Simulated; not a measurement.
# Magnetic order in a calculation of SrLaMnO₄

SrLaMnO₄ (space group I4mm, No. 107). Collinear spins, PBEsol. Arrows show the moments; their direction in space is only a way to draw them. Other atoms are drawn small. Thin lines mark a cell that repeats in the calculation.

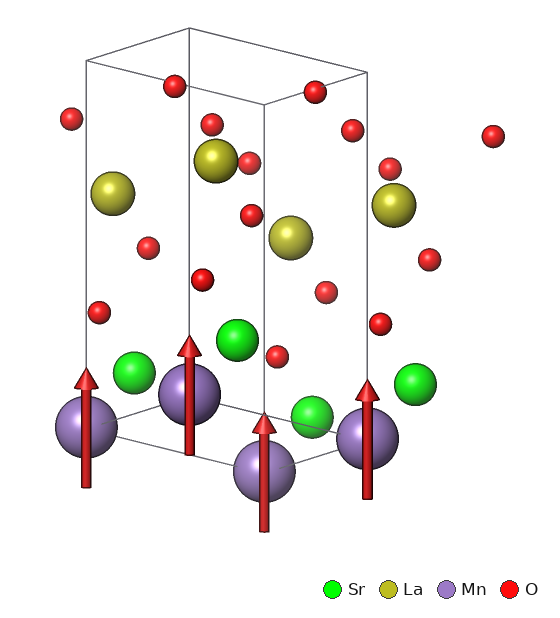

The Mn atoms carry 3.19 μB each, as the program attributes them to the atoms. The cell that ran holds one such atom, so the moments of all Mn atoms are parallel by construction. Without a Hubbard U, PBEsol tends to make the moments of such a compound too small and may leave it a metal where the real one insulates. Whether this order is the lowest in energy takes runs of other orders to tell.

Cost of the run (SCF, PBEsol, spin-polarised, SrLaMnO4, 7 atoms, k-mesh 8×8×8, cutoff 420 eV): 19 s of wall time on 4 threads of Arm Neoverse V1, shared host.
